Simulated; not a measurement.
## Run report: SiC, single-point calculation

SiC (F-43m, 2 atoms in the cell), computed with DFT PBE, scalar-relativistic, plane waves, PAW, no spin polarisation.

The structure derives from a Materials Project entry. Figures and captions count atoms from 1; the log counts them from 0 in places.

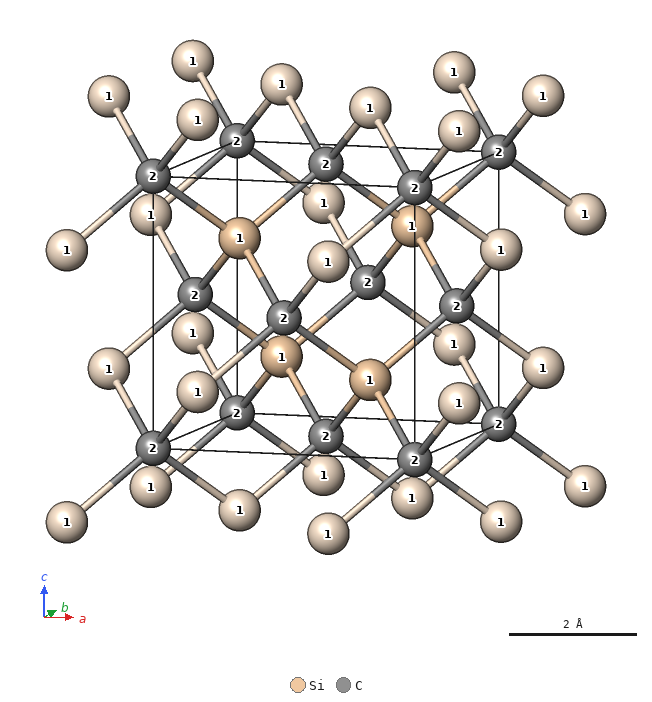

**Figure 1.** The structure (ball-and-stick view of the cell 4 times as large as that of the calculation, set on its symmetry axes, seen slightly off an axis; neighbours outside the cell are drawn fainter; atoms are numbered from 1 in the order of the input). An atom can appear more than once, as a periodic image. Near neighbours in the periodic cell (some may lie outside the picture): Si has 4 C at 1.89 Å; C has 4 Si at 1.89 Å.

**Input file**
```yaml
crystal:
  lattice:
    - [0.0, 2.1769966238, 2.1769966238]
    - [2.1769966238, 0.0, 2.1769966238]
    - [2.1769966238, 2.1769966238, 0.0]
  atoms:
    - { symbol: Si, position: [0.25, 0.25, 0.25] }
    - { symbol: C, position: [0.0, 0.0, 0.0] }
basis:
  ecutwfc: 420
kpoints:
  mp_grid: { grid: [8, 8, 8] }
hamiltonian:
  xc: pbe
scf:
  occupations: { method: gaussian, width: 0.1 }
output:
  forces: true
  stress: true
  eigenvalues: true
```

Command:
```bash
dft run input.yaml --threads 8 --pin off --max-ram 16384MiB --backend cpu --events-out ev --progress --plain --runs-dir out
```

**Log**
```
Engine: dft, aarch64-unknown-linux-gnu
Pseudopotentials: kind: paw
Pseudopotential: Si, paw, valence charge 4, recommended cutoff 420 eV (normal), Si.paw
Pseudopotential: C, paw, valence charge 4, recommended cutoff 420 eV (normal), C.paw
Functional definition: PBE
  parameter kappa = 0.804
  parameter beta = 0.06672455060314922
  exchange = pbe_x(kappa = kappa, mu = beta*pi^2/3)
  correlation = pbe_c(beta = beta)
Crystal: 2 atoms, lattice volume = 20.635 Å³
Basis set: ecut = 420 eV, 411 PW (Γ), exchange–correlation on 48×48×48 points (8 copies of the dense FFT grid, shifted against one another)
Bands: 8, of which v1, the nominal top of the filled ones, is band 4 counted from 1 (3 counted from 0)
Symmetry: 24 space group operations
Space group: F-43m (ITA 216), of the structure as read, at distance tolerance 2.7e-5 Å
k-points: 29 of 512 (time reversal used)
Non-local potential: Si, projectors of the file, l = 0: 2, l = 1: 2, l = 2: 2
Non-local potential: C, projectors of the file, l = 0: 2, l = 1: 2, l = 2: 1
PAW form: soft (Blöchl's): semilocal exchange-correlation on the pseudo side does not see the compensation charge
PAW one-centre angular grid: Si, 110 points (default); XC on 64 Gauss nodes
PAW one-centre angular grid: C, 110 points (default); XC on 64 Gauss nodes
Initial density: superposition of atomic densities (neutral atoms: chi_scale 0, normalization atom), corrected by the library's trained network
Initial wavefunctions: pseudopotential atomic-orbital guess
Functional: x = pbe(κ = 0.804, μ = 0.2195149727645171), c = pbe(β = 0.06672455060314922)
SCF iter   1: F=—  HF=-887.154666 eV  |F-HF|=—  |Δ(HF+E_count)|=         —  Δρ=2.18e-3  dr2=9.84e-4  ethr=1.77e-3  ⟨swp⟩=5.3  Hψ=1866  notcnv=0
preconditioner: auto → none  [insulator: Δε(μ)=1.334 eV  Ē_g=14.066 eV  σ=0.100 eV  W_gap=1.00  n_scr=0 (ndim 8)  ℏωp=23.1 eV  f_vac=0.000  D(μ)=0.00/eV (n_scr^D=0)  ε∞_Penn≈3.7]
SCF iter   2: F=—  HF=-887.154632 eV  |F-HF|=—  |Δ(HF+E_count)|=   3.47e-5  Δρ=8.20e-4  dr2=8.48e-5  ethr=1.23e-5  ⟨swp⟩=2.1  Hψ=547  notcnv=0
SCF iter   3: F=—  HF=-887.154645 eV  |F-HF|=—  |Δ(HF+E_count)|=   1.34e-5  Δρ=3.57e-4  dr2=6.28e-6  ethr=1.06e-6  ⟨swp⟩=2.6  Hψ=346  notcnv=0
SCF iter   4: F=—  HF=-887.154671 eV  |F-HF|=—  |Δ(HF+E_count)|=   2.61e-5  Δρ=4.03e-5  dr2=3.04e-7  ethr=7.85e-8  ⟨swp⟩=2.2  Hψ=339  notcnv=0
iter 5 did not close the SCF: its close was put off for the readings that it lacked (scf_convergence_deferred on its scf_iter line)
SCF iter   5: F=-887.154671 eV  HF=-887.154671 eV  |F-HF|=1.16e-9  |Δ(HF+E_count)|=   1.13e-7  Δρ=2.97e-6  dr2=1.08e-9  ethr=3.80e-9  ⟨swp⟩=2.2  Hψ=338  notcnv=0
SCF iter   6: F=-887.154671 eV  HF=-887.154671 eV  |F-HF|=3.97e-11  |Δ(HF+E_count)|=   1.29e-9  Δρ=4.11e-7  dr2=1.97e-11  ethr=1.35e-11  ⟨swp⟩=1.5  Hψ=704  notcnv=0
SCF 1 converged in 6 iterations: F = -887.154671 eV  dr2 = 1.97e-11
  greatest PAW one-centre occupation: 0.645 electrons in one spin orbital (limit 2), on the C atom at site 1 (counted from 0), in its partial waves of l = 0
```

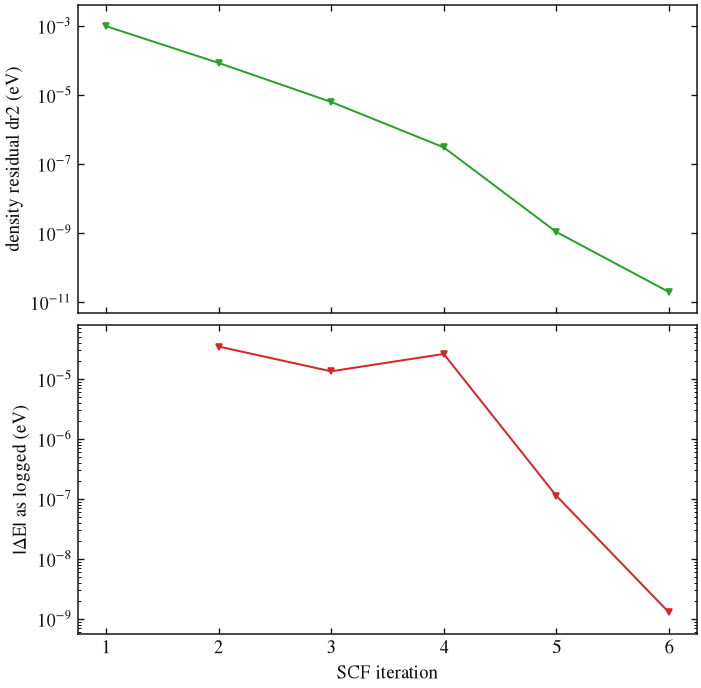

**Figure 2.** Convergence of the self-consistent field: density residual dr2 and size of the energy change against the SCF iteration. The residual falls at every step.

```
SCF converged after 6 iterations
Free energy (F): -887.154671 eV
Harris-Foulkes:  -887.154671 eV  (|F-HF|=3.97e-11)
Internal energy: -887.154671 eV  (E = F + TS)
E sigma→0 (E₀):  -887.154671 eV
Fermi energy:    10.193496 eV
--- Per-component energies (eV) ---
  E_band       = 28.922107
  E_kinetic    = 135.882073
  E_local      = -104.250684  (includes V_loc(G=0)·N_el)
  E_nonlocal   = 51.882606
  E_hartree    = 32.036292
  E_xc         = -105.553234
  E_vxc        = -109.434990  (∫ρ·V_xc dr)
  E_paw        = -612.105886  (= ΣΔE_a)
  E_vpaw       = -9.229471  (= ΣTr[D̂ρ^β])
  E_aug_tail   = 0.000014  (compensation charges beyond the density's cutoff)
  E_ewald      = -285.045852
  E_smearing   = -0.000000  (= −TS)
  E_closure    = 0.000000  (closes the sum)
  Σ components = -887.154671   (vs F -887.154671, Δ=0.00e0)
--- Forces (eV/Å), atoms counted from 1 ---
  atom   1  Si    -0.00000000     0.00000000    -0.00000000
  atom   2  C      0.00000000     0.00000000    -0.00000000
  max |Σ_I F_I| component: 1.11e-16 eV/Å
--- Stress (GPa, compression-positive) ---
        3.896295       0.000000      -0.000000
       -0.000000       3.896295       0.000000
       -0.000000       0.000000       3.896295
  P = ⅓ Tr σ = 3.8963 GPa (38.963 kbar)
--- Band table (eV; the first three rows and the last of 29) ---
  k-point 0: bands = ["-5.9106", "9.5154", "9.5154", "9.5154", "15.7611", "16.8434", "16.8434", "16.8434"]
  k-point 1: bands = ["-5.6052", "8.0308", "9.3145", "9.3145", "16.0033", "17.1946", "17.1946", "17.3668"]
  k-point 2: bands = ["-4.7122", "5.2183", "8.9092", "8.9092", "15.5226", "17.4411", "17.4411", "18.8817"]
  k-point 28: bands = ["-0.6463", "2.4883", "4.5156", "4.8197", "14.7270", "18.9747", "19.0005", "19.2986"]
```

**Summary**

| quantity | value |
| --- | --- |
| outcome | converged |
| space group (tolerance 0.01 Å) | F-43m (216) |
| electrons treated | 8 |
| free energy | −887.1547 eV |
| Fermi energy | 10.193 eV |
| gap on the k-point mesh | 1.36 eV |
| pressure | 3.90 GPa |
| largest force (length of the vector) | under 0.001 eV/Å |
| hardware | 8 threads of Arm Neoverse V2, 24 GiB of memory available, shared host |
| peak memory | 0.2 GiB |

Time and hardware: the PBE single point behind this (2 atoms in its input) took 0.18 s (wall time) on 8 threads of Arm Neoverse V2. The machine was shared with other jobs. The program was a development build.
